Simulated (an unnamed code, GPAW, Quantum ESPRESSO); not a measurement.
# Simulated XPS, UPS and emission spectra of ZnCu2SnS4

Aim: the valence spectrum of ZnCu2SnS4 from He I to hard X-rays, and which orbitals make each feature. Spin–orbit coupling is left out of the bands throughout.

Main program and level: unnamed code, Quantum ESPRESSO 7.5 and GPAW 26.7.0; DFT, LDA, plane-wave PAW, default files, scalar-relativistic, in the first sound run; inputs show where later runs differ.

### Step 1. Starting point

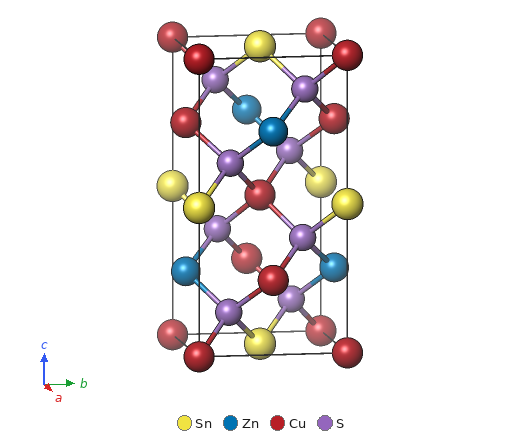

Start, viewed slightly off an axis; tin yellow, zinc blue, copper red, sulfur purple. This picture shows the conventional cell, with its axes. Bonds to atoms that aren't drawn are left out. Some periodic images of atoms are drawn too.

### Step 2. The base run

The base run gives the projected DOS, from which the spectra are built. The DOS is taken on a denser mesh than the density.

Contents of input.yaml:

```yaml
crystal:
  lattice:
    - [-2.7171, 2.7171, 5.4248]
    - [2.7171, -2.7171, 5.4248]
    - [2.7171, 2.7171, -5.4248]
  atoms:
    - { symbol: Sn, position: [0.5, 0.5, 0.0] }
    - { symbol: Zn, position: [0.25, 0.75, 0.5] }
    - { symbol: Cu, position: [0.75, 0.25, 0.5] }
    - { symbol: Cu, position: [0.0, 0.0, 0.0] }
    - { symbol: S, position: [0.62799, 0.62839, 0.5128] }
    - { symbol: S, position: [0.88481, 0.37201, 0.0004] }
    - { symbol: S, position: [0.11559, 0.11519, 0.4872] }
    - { symbol: S, position: [0.37161, 0.88441, 0.9996] }
kpoints:
  mp_grid: { grid: [6, 6, 6] }
  band_path:
    path:
      - [[0.0, 0.0, 0.0], [0.0, 0.0, 0.5], [0.25, 0.25, 0.25], [0.0, 0.5, 0.0], [0.0, 0.0, 0.0], [0.5, 0.5, -0.5], [0.312717, 0.687283, -0.312717]]
      - [[-0.312717, 0.312717, 0.312717], [0.0, 0.0, 0.0]]
      - [[0.0, 0.0, 0.5], [-0.125434, 0.125434, 0.5]]
      - [[0.5, 0.5, -0.125434], [0.5, 0.5, -0.5]]
    npoints: 10
scf:
  occupations: { method: fermi_dirac, width: 0.02 }
  n_extra_bands: 20
hamiltonian:
  xc: lda
  pseudopotentials: { kind: paw }
output:
  forces: true
  stress: true
  dos:
    projected: true
    de: 0.05
    e_range: [-30, 12]
    nscf_kmesh: { grid: [12, 12, 12] }
  fatbands: true
  write_density: true
  write_potential: true
  elf: true
  volumetric_format: npy
```

Started as:

```
dft run input.yaml --threads 4 --pin off --max-ram 8192MiB --backend cpu --events-out ev --progress --plain --runs-dir out
```

Numbers of over 12 decimals in the logs are rounded to 6 here.

Log:

```text
scf.n_extra_bands = 20 over 44 filled bands (N_el = 88.0): the run solves 64 bands
Engine: dft, x86_64-unknown-linux-gnu
Pseudopotentials: kind: paw
Pseudopotential: Sn, paw, valence charge 14, recommended cutoff 420 eV (normal), Sn.paw
Pseudopotential: Zn, paw, valence charge 12, recommended cutoff 420 eV (normal), Zn.paw
Pseudopotential: Cu, paw, valence charge 19, recommended cutoff 420 eV (normal), Cu.paw
Pseudopotential: S, paw, valence charge 6, recommended cutoff 420 eV (normal), S.paw
Functional definition: SPW92
  exchange = slater_x
  correlation = pw_c
Crystal: 8 atoms, lattice volume = 160.197 Å³
Basis set: ecut = 420 eV, 3083 PW (Γ)
Bands: 64, of which v1, the nominal top of the filled ones, is band 44 counted from 1 (43 counted from 0)
Symmetry: 4 space group operations
Space group: I-4 (ITA 82), of the structure as read, at distance tolerance 5.4e-5 Å
k-points: 36 of 216 (time reversal used)
Non-local potential: Sn, projectors of the file, l = 0: 2, l = 1: 2, l = 2: 2, l = 3: 2
Non-local potential: Zn, projectors of the file, l = 0: 2, l = 1: 2, l = 2: 3, l = 3: 1
Non-local potential: Cu, projectors of the file, l = 0: 3, l = 1: 2, l = 2: 3, l = 3: 1
Non-local potential: S, projectors of the file, l = 0: 2, l = 1: 2, l = 2: 2
PAW form: soft (Blöchl's): semilocal exchange-correlation on the pseudo side does not see the compensation charge
PAW frozen core: Sn, regenerated for the run's functional, and the local potential with it (the file was generated under x = pbe(κ = 0.804, μ = 0.219515), c = pbe(β = 0.066725))
PAW frozen core: Zn, regenerated for the run's functional, and the local potential with it (the file was generated under x = pbe(κ = 0.804, μ = 0.219515), c = pbe(β = 0.066725))
PAW frozen core: Cu, regenerated for the run's functional, and the local potential with it (the file was generated under x = pbe(κ = 0.804, μ = 0.219515), c = pbe(β = 0.066725))
PAW frozen core: S, regenerated for the run's functional, and the local potential with it (the file was generated under x = pbe(κ = 0.804, μ = 0.219515), c = pbe(β = 0.066725))
PAW one-centre angular grid: Sn, 590 points (default); XC on 64 Gauss nodes
PAW one-centre angular grid: Zn, 590 points (default); XC on 64 Gauss nodes
PAW one-centre angular grid: Cu, 590 points (default); XC on 64 Gauss nodes
PAW one-centre angular grid: S, 110 points (default); XC on 64 Gauss nodes
Initial density: superposition of atomic densities (neutral atoms: chi_scale 0, normalization atom), corrected by the library's trained network
Initial wavefunctions: pseudopotential atomic-orbital guess
Functional: x = slater, c = lda
SCF iter   1: F=—  HF=-25719.037906 eV  |F-HF|=—  |Δ(HF+E_count)|=         —  Δρ=1.12e-2  dr2=1.22e-1  ethr=1.77e-3  ⟨swp⟩=6.3  Hψ=10213  notcnv=0  defer=283
preconditioner: auto → Resta (q_TF=auto, 2.469 Å⁻¹)  ε∞=4.4  [insulator: Δε(μ)=0.100 eV  Ē_g=13.562 eV  σ=0.020 eV  W_gap=0.85  n_scr=36 (ndim 8)  ℏωp=24.9 eV  f_vac=0.037  D(μ)=0.07/eV (n_scr^D=0)  ε∞_Penn≈4.4]
SCF iter   2: F=—  HF=-25719.029846 eV  |F-HF|=—  |Δ(HF+E_count)|=   8.06e-3  Δρ=9.12e-3  dr2=1.03e-1  ethr=1.39e-4  ⟨swp⟩=2.1  Hψ=4460  notcnv=0  defer=512
SCF iter   3: F=—  HF=-25719.008658 eV  |F-HF|=—  |Δ(HF+E_count)|=   2.12e-2  Δρ=3.99e-3  dr2=1.57e-2  ethr=1.17e-4  ⟨swp⟩=2.0  Hψ=2574  notcnv=0  defer=512
SCF iter   4: F=—  HF=-25719.004698 eV  |F-HF|=—  |Δ(HF+E_count)|=   3.96e-3  Δρ=1.11e-3  dr2=1.13e-3  ethr=1.79e-5  ⟨swp⟩=3.0  Hψ=4167  notcnv=0  defer=512
SCF iter   5: F=—  HF=-25719.004432 eV  |F-HF|=—  |Δ(HF+E_count)|=   2.66e-4  Δρ=3.39e-4  dr2=1.33e-4  ethr=1.28e-6  ⟨swp⟩=2.1  Hψ=2626  notcnv=0  defer=512
SCF iter   6: F=—  HF=-25719.004407 eV  |F-HF|=—  |Δ(HF+E_count)|=   2.54e-5  Δρ=1.88e-4  dr2=4.26e-5  ethr=1.51e-7  ⟨swp⟩=2.0  Hψ=2762  notcnv=0  defer=512
SCF iter   7: F=—  HF=-25719.004445 eV  |F-HF|=—  |Δ(HF+E_count)|=   3.84e-5  Δρ=9.11e-5  dr2=1.09e-5  ethr=4.85e-8  ⟨swp⟩=2.0  Hψ=2339  notcnv=0  defer=512
SCF iter   8: F=—  HF=-25719.004445 eV  |F-HF|=—  |Δ(HF+E_count)|=   7.18e-8  Δρ=3.36e-5  dr2=1.46e-6  ethr=1.23e-8  ⟨swp⟩=2.5  Hψ=2495  notcnv=0  defer=512
SCF iter   9: F=—  HF=-25719.004445 eV  |F-HF|=—  |Δ(HF+E_count)|=   2.67e-7  Δρ=8.66e-6  dr2=1.37e-7  ethr=1.66e-9  ⟨swp⟩=2.1  Hψ=2891  notcnv=0  defer=512
SCF iter  10: F=-25719.004445 eV  HF=-25719.004445 eV  |F-HF|=5.98e-9  |Δ(HF+E_count)|=   1.58e-8  Δρ=2.22e-6  dr2=7.41e-9  ethr=1.14e-10  ⟨swp⟩=16.3  Hψ=17087  notcnv=0
SCF 1 converged in 10 iterations: F = -25719.004445 eV  dr2 = 7.41e-9
  greatest PAW one-centre occupation: 1.000 electrons in one spin orbital (limit 2), on the Cu atom at site 2 (counted from 0), in its partial waves of l = 0
NSCF: frozen V_eff on 94 k-points
NSCF: frozen V_eff on 242 k-points
SCF converged after 10 iterations
Free energy (F): -25719.004445 eV
Harris-Foulkes:  -25719.004445 eV  (|F-HF|=5.98e-9)
Internal energy: -25719.004422 eV  (E = F + TS)
E sigma→0 (E₀):  -25719.004434 eV
Entropy (-TS):   -0.000023 eV (-0.003 meV/atom)
Fermi energy:    7.801324 eV
--- Per-component energies (eV) ---
  E_band       = -1122.521979
  E_kinetic    = 1349.419576
  E_local      = -14966.157719  (includes V_loc(G=0)·N_el)
  E_nonlocal   = 1511.864020
  E_hartree    = 6710.882392
  E_xc         = -1073.944139
  E_vxc        = -729.618078  (∫ρ·V_xc dr)
  E_paw        = -11230.106145  (= ΣΔE_a)
  E_vpaw       = -1709.804182  (= ΣTr[D̂ρ^β])
  E_aug_tail   = 0.000059  (compensation charges beyond the density's cutoff)
  E_ewald      = -8024.456617
  E_core_change = 3.494150  (= ΣΔE_core)
  E_smearing   = -0.000023  (= −TS)
  E_closure    = -0.000000  (closes the sum)
  Σ components = -25719.004445   (vs F -25719.004445, Δ=0.00e0)
--- Forces (eV/Å), atoms counted from 1 ---
  atom   1  Sn    -0.00000000     0.00000000     0.00000000
  atom   2  Zn    -0.00000000    -0.00000000     0.00000000
  atom   3  Cu    -0.00000000     0.00000000     0.00000000
  atom   4  Cu    -0.00000000    -0.00000000     0.00000000
  atom   5  S      0.18627147     0.61328844    -0.23454605
  atom   6  S     -0.61328844     0.18627147     0.23454605
  atom   7  S     -0.18627147    -0.61328844    -0.23454605
  atom   8  S      0.61328844    -0.18627147     0.23454605
  max |Σ_I F_I| component: 1.94e-16 eV/Å
--- Stress (GPa, compression-positive) ---
       -4.061220       0.000000      -0.000000
       -0.000000      -4.061220      -0.000000
       -0.000000      -0.000000      -4.153693
  P = ⅓ Tr σ = -4.0920 GPa (-40.920 kbar)
--- Band table (eV; the first three rows and the last of 36) ---
  k-point 0: bands = [... 40 lower, 6.2732, 7.6314, 7.6314, 7.7095, 7.8917, 9.6467, 10.5135, 11.4468, ... 16 higher]
  k-point 1: bands = [... 40 lower, 6.4344, 6.7966, 7.3905, 7.5702, 8.7608, 10.2091, 10.9346, 11.3145, ... 16 higher]
  k-point 2: bands = [... 40 lower, 6.5348, 6.7114, 7.0760, 7.4065, 8.9625, 10.5866, 10.7702, 11.3276, ... 16 higher]
  k-point 35: bands = [... 40 lower, 6.5646, 6.6223, 6.8574, 6.8574, 9.1620, 9.6833, 9.6833, 10.0688, ... 16 higher]
```

Elapsed: 28 s, on 4 threads of AMD EPYC 9B45 (Zen 5), shared host; peak memory 1.6 GiB; 1.9 min of CPU time.

In the SCF lines HF is the Harris–Foulkes energy and dr2 the Hartree energy of the density residual, in eV; the loop may stop once dr2 is under the threshold and the program's other checks hold. Hψ counts applications of the Hamiltonian.

Numbers from this step:

* free energy: -25719.0044 eV
* Fermi energy: 7.801 eV
* symmetry operations: 4
* pressure: -4.092 GPa
* gap on the k-mesh: 0.1823 eV
* zero of energy: valence-band maximum
* share of occupied states in no projected shell: 0.0094 of the occupied states in the window
* gap on the path: 0.1823 eV
* least direct gap on the path: 0.1823 eV
* valence top on path: 0 eV

Electronic bands along the path, in eV, zero at the valence-band maximum; v1 is the highest filled band, c1 the lowest empty one:

| point | v4 | v3 | v2 | v1 | c1 | c2 | c3 | c4 |
| --- | --- | --- | --- | --- | --- | --- | --- | --- |
| Γ | -1.44 | -0.08 | -0.08 | 0.00 | 0.18 | 1.94 | 2.80 | 3.74 |
| X | -0.80 | -0.68 | -0.49 | -0.42 | 0.75 | 2.20 | 3.08 | 4.10 |
| P | -0.78 | -0.76 | -0.59 | -0.54 | 1.02 | 2.77 | 2.95 | 3.37 |
| N | -1.17 | -1.10 | -1.04 | -0.50 | 1.72 | 3.10 | 3.23 | 4.19 |
| Γ | -1.44 | -0.08 | -0.08 | 0.00 | 0.18 | 1.94 | 2.80 | 3.74 |
| M | -1.15 | -1.09 | -0.85 | -0.85 | 1.45 | 1.97 | 1.97 | 2.36 |
| S | -1.30 | -1.09 | -0.68 | -0.55 | 1.64 | 2.40 | 3.08 | 3.81 |
| jump to S0 | -1.30 | -1.09 | -0.68 | -0.55 | 1.64 | 2.40 | 3.08 | 3.81 |
| Γ | -1.44 | -0.08 | -0.08 | 0.00 | 0.18 | 1.94 | 2.80 | 3.74 |
| jump to X | -0.80 | -0.68 | -0.49 | -0.42 | 0.75 | 2.20 | 3.08 | 4.10 |
| R | -0.82 | -0.73 | -0.66 | -0.59 | 0.98 | 2.41 | 3.50 | 3.85 |
| jump to G | -0.82 | -0.73 | -0.66 | -0.59 | 0.98 | 2.41 | 3.50 | 3.85 |
| M | -1.15 | -1.09 | -0.85 | -0.85 | 1.45 | 1.97 | 1.97 | 2.36 |

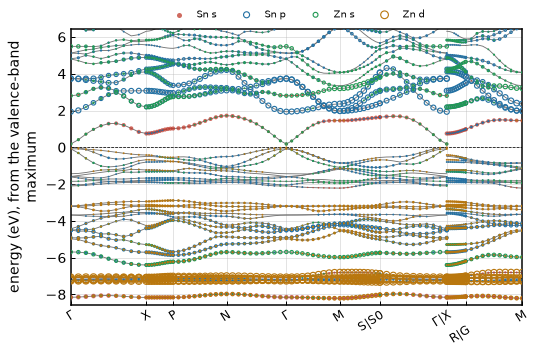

Electronic bands along the path; dots are coloured as in the legend, and their area grows with the weight.

The DOS has structure finer than the step of the table below, so its rows give means over 2 eV, whole bins alone (the curve runs from -23.6 to 9.58 eV). Peaks (eV: height): total -22.1: 60, -7.2: 38.0, -3.6: 17.2, -1.9: 30.8; Cu 3d -3.6: 5.65, -1.9: 29.3, -1.4: 11.2, -1.0: 7.92; S 3p -5.8: 4.97, -4.0: 6.42, -3.6: 10.7, -3.2: 9.49; Zn 3d -7.2: 34.2; S 3s -13.9: 3.88, -13.0: 11.2.

* holds the states left over by the projection beside any projected weight of its own, shared among the starred shells. Table of DOS by E, zero at the valence-band maximum; means over each step; 7 of 12 lines; values in states/eV/cell:

| E (eV) | total | Cu 3d | S 3p | Zn 3d | S 3s | Sn 5p | Sn 5s |
| --- | --- | --- | --- | --- | --- | --- | --- |
| -22 | 5.00 | 1.2e-4 | 0.0178 | 0 | 0.0162 | 4.5e-4 | 0 |
| -20 | 0 | 0 | 0 | 0 | 0 | 0 | 0 |
| -18 | 0 | 0 | 0 | 0 | 0 | 0 | 0 |
| -16 | 0 | 0 | 0 | 0 | 0 | 0 | 0 |
| -14 | 3.21 | 0.0372 | 0.0333 | 0.0279 | 2.44 | 0.204 | 0.176 |
| -12 | 0.793 | 0.0140 | 0.00138 | 0.0118 | 0.679 | 0.0655 | 0.00116 |
| -10 | 0 | 0 | 0 | 0 | 0 | 0 | 0 |
| -8 | 5.44 | 0.0246 | 0.647 | 4.20 | 0.122 | 0.0281 | 0.358 |
| -6 | 2.85 | 0.106 | 1.53 | 0.484 | 0.0683 | 0.196 | 0.0433 |
| -4 | 8.40 | 1.89 | 5.48 | 0.215 | 0.0888 | 0.369 | 0.0140 |
| -2 | 7.55 | 6.18 | 0.955 | 0.0298 | 0.0850 | 0.0860 | 0.0399 |
| 0 | 2.84 | 1.56 | 1.04 | 0.0128 | 0.0514 | 0.0382 | 0.0307 |
| 2 | 2.29 | 0.0748 | 0.670 | 0.00388 | 0.167 | 0.532 | 0.276 |
| 4 | 4.35 | 0.0465 | 0.784 | 0.00360 | 0.187 | 0.923 | 0.0242 |
| 6 | 5.48 | 0.0236 | 0.400 | 0.00252 | 0.0366 | 0.213 | 0.0122 |
| 8 | 4.19 | 0.0128 | 0.168 | 0.00152 | 0.0159 | 0.104 | 0.00905 |

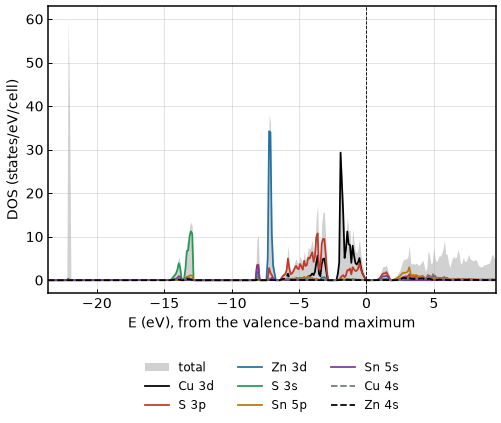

DOS against E.

Sums over each group's atoms; a table of it gives point samples, which can step over narrow peaks. Table of DOS of the group by E, zero at the valence-band maximum; 7 of 11 lines; values in states/eV:

```csv
E (eV),S5: S 3p,Zn2: Zn 3d,Cu3: Cu 3d,Cu4: Cu 3d,S5: S 3s,Sn1: Sn 5p,Sn1: Sn 5s
-10,0,0,0,0,0,0,0
-5,3.11,0.162,0.160,0.193,0.0920,0.413,0.00988
0,0.128,0.00235,0.0611,0.0585,0.00144,0.00188,2.8e-4
5,0.871,0.00337,0.0183,0.0159,0.0864,0.365,0.0272
```

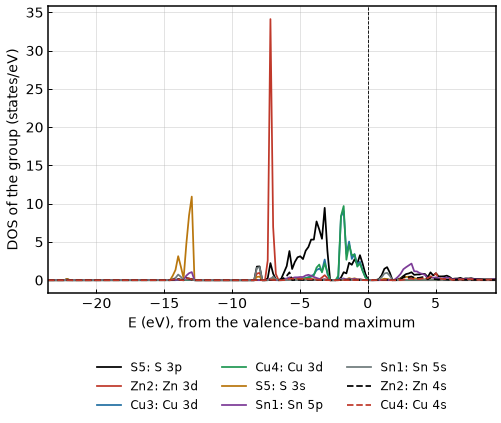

DOS of the group, plotted against E.

Simulated valence spectra by photon energy, shown to 13 eV, since a deeper line would dwarf them at some energies; the 100 % can be that line's tail at the edge; this run's widths, added to any smearing of the DOS itself: Gaussian 0.2 eV, Lorentzian 0.05 eV plus 0.05 an eV of depth. The intensity by binding energy, zero at the valence-band maximum; values in % of the maximum within 13 eV:

```
binding energy (eV)  21.2 eV  100 eV  150 eV  1486.7 eV  5950 eV
                  0     4.27    2.87    2.85       3.34     2.83
                  2     64.7    64.8    64.8       64.9     42.1
                  4     43.0    16.2    15.9       23.5     29.5
                  6     13.7    6.23    6.35       11.1     20.7
                  8     9.41    9.85    10.4       17.1     38.8
                 10    0.528   0.723   0.748       1.70     3.48
                 12        -   0.746   0.736       4.13     13.6
```

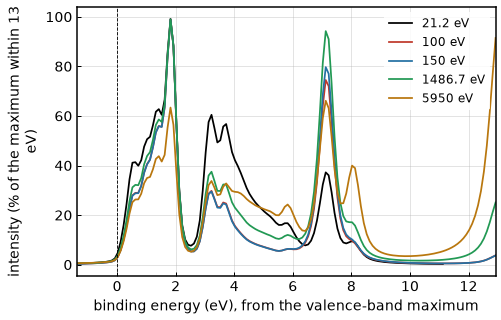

Intensity against binding energy.

Maxima picked by a test of local sharpness, so broad peaks and shoulders can be missing; peaks within 0.45 eV of a curve's cut are left out. Valence peaks, by row:

```csv
photon energy (eV),binding energy (eV),height (% of the maximum within 13 eV),main shell,its share (%)
21.2,8.049,9.533,S 3p,61.13
21.2,7.149,37.81,Zn 3d,82.41
21.2,5.799,16.92,S 3p,80.59
21.2,3.699,57.49,S 3p,68.43
21.2,3.199,61.04,S 3p,65
21.2,1.849,100,Cu 3d,93.96
21.2,1.399,63.25,Cu 3d,80.52
21.2,0.5494,41.94,Cu 3d,57.84
100,22.1,7.63,Sn 4d,99.05
100,13.1,4.287,S 3s,73.52
100,7.149,75.68,Zn 3d,97.93
100,3.649,25.45,Cu 3d,69.79
100,3.199,30.2,Cu 3d,68.01
100,1.849,100,Cu 3d,98.67
100,1.399,56,Cu 3d,95.52
150,13.1,4.206,S 3s,72.98
150,7.149,80.97,Zn 3d,98.16
150,3.649,25.06,Cu 3d,70.88
150,3.199,29.94,Cu 3d,68.64
150,1.849,100,Cu 3d,98.71
150,1.399,55.9,Cu 3d,95.73
1487,22.1,140.5,Sn 4d,99.82
1487,13.1,28.76,S 3s,85.51
1487,7.149,95.65,Zn 3d,95.17
1487,5.849,12.04,S 3p,34.86
1487,3.699,32.93,Cu 3d,51.63
1487,3.199,37.94,Cu 3d,52.72
1487,1.849,100,Cu 3d,96.1
1487,1.399,58.75,Cu 3d,88.67
1487,0.5994,32.35,Cu 3d,78.07
5950,22.1,222.6,Sn 4d,99.65
5950,13.15,105.5,S 3s,86.96
5950,8.049,40.6,Sn 5s,62.26
5950,7.149,66.75,Zn 3d,78.52
5950,5.799,24.34,Zn 4s,29.95
5950,3.699,32.9,S 3p,44.12
5950,3.199,34.03,S 3p,43.03
5950,1.849,63.82,Cu 3d,82.54
5950,1.399,44.12,Cu 3d,64.72
```

The intensity has structure finer than the step of the table below, so its rows give means over 2.5 eV, whole bins alone (the curve runs from -23.6 to 1.38 eV). Peaks (eV: height): Zn L-alpha -7.12: 99.8; Cu L-alpha -1.62: 99.9; S K-beta -3.72: 99.9, -0.92: 39.9; S K-beta, E along x -3.62: 99.1, -0.92: 40.4; S K-beta, E along y -3.62: 99.1, -0.92: 40.4.

Shapes are the site's partial DOS without matrix elements, which overweights lines from ligand s bands. The intensity by emission energy less the core level's binding energy, zero at the valence-band maximum; means over each step; values in % of the unpolarised maximum:

```csv
emission energy less the core level's binding energy (eV),Zn L-alpha,Cu L-alpha,S K-beta,"S K-beta, E along x","S K-beta, E along y","S K-beta, E along z","S L2,3"
-20.0,0.227,0.0959,0.277,0.278,0.278,0.276,0.620
-17.5,0.361,0.139,0.343,0.344,0.344,0.340,1.58
-15.0,0.768,0.316,0.737,0.756,0.756,0.701,21.1
-12.5,1.75,0.609,1.15,1.16,1.16,1.13,52.4
-10.0,5.83,0.560,2.97,2.90,2.90,3.10,3.01
-7.5,61.2,1.58,16.7,16.8,16.8,16.6,4.05
-5.0,13.5,11.0,63.9,63.8,63.8,64.1,2.99
-2.5,4.03,58.7,54.2,54.3,54.3,54.2,2.57
0.0,1.11,31.2,21.3,21.3,21.3,21.2,1.94
```

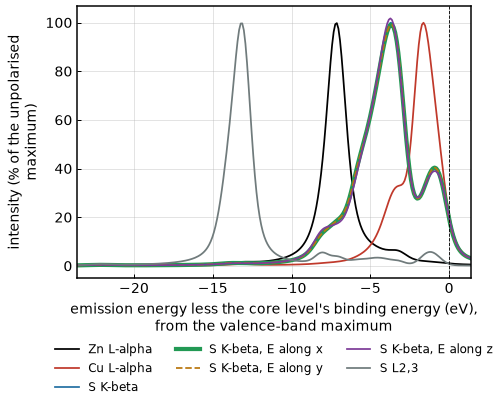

Intensity, plotted against emission energy less the core level's binding energy.

Sums over each group's atoms; left-over states aren't shared out by site. Site centres, by row:

```csv
group,element,shell,occupied states,centre of occupied part (eV),centre up to the window's top (eV)
Sn1,Sn,5s,1.283,-8.954,-5.154
Sn1,Sn,5p,1.974,-6.688,0.2016
Sn1,Sn,4d,9.991,-22.02,-22
Zn2,Zn,4s,0.7756,-7.359,-0.5183
Zn2,Zn,3d,9.969,-7.017,-6.99
Cu3,Cu,4s,0.6209,-7.384,0.9904
Cu3,Cu,3d,9.811,-1.987,-1.895
Cu4,Cu,4s,0.6205,-7.408,0.99
Cu4,Cu,3d,9.809,-2.017,-1.925
S5,S,3s,7.083,-12.35,-10.68
S5,S,3p,19.34,-3.899,-2.495
```

[end of part 1 of 8]

[Logs are printed without paths, hosts, clocks, repeated set-up lines and the standing remarks that a program may print on its own settings, such as how far it seeks lower states.]

[Hosts, paths, dates, database ids (printed as entryN), source tags and the programs' standing remarks are cut or masked in the printed files.]

[Maps of the electrostatic potential energy from the unnamed code leave out the sawtooth potential of an applied field or a dipole correction, so their vacuum need not be flat; work functions include it.]

[Peak lists hold at most the 14 tallest peaks of each spectrum; further lines can be left out.]
